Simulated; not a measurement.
# ScAs: vibrational heat capacity

ScAs in the cubic space group Fm3̄m; a = 5.410 Å. The phonons behind the curve were computed with PBEsol by linear response on a 4 × 4 × 4 mesh of wavevectors (a plane-wave cutoff of 420 eV and 16 × 16 × 16 k-points), at the computed lattice constants.

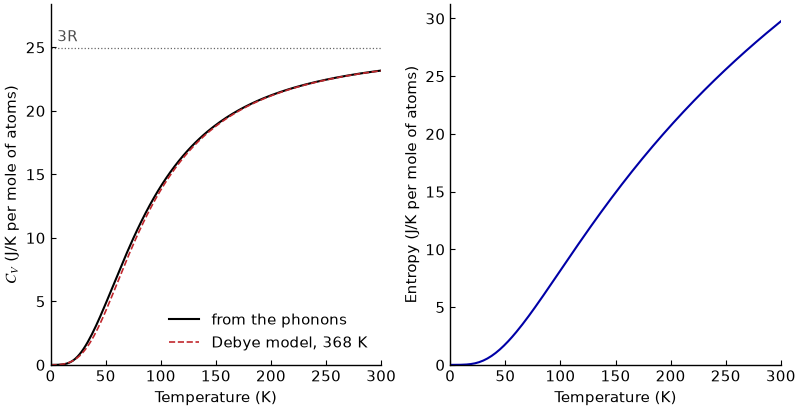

At 300 K the heat capacity is 23.2 J/K per mole of atoms, 93 % of the classical 3R = 24.9. Half of 3R is reached at 89 K and 90 % at 250 K. The highest phonon frequency is 284 cm⁻¹, which corresponds to 409 K: far below that temperature the stiffest modes are hardly excited. The dashed line is a Debye model with 368 K, taken from the second moment of the spectrum. It departs most near 54 K, where it is 0.6 J/K lower than the sum over the computed modes. The vibrational entropy at 300 K is 29.7 J/K per mole of atoms. All of this is harmonic, at constant volume.

Cost of the run (DFPT phonons, PBEsol, ScAs, 2 atoms, k-mesh 16×16×16, cutoff 420 eV, q-mesh 4×4×4): 9.6 min of wall time on 4 threads of Arm Neoverse V2, shared host.
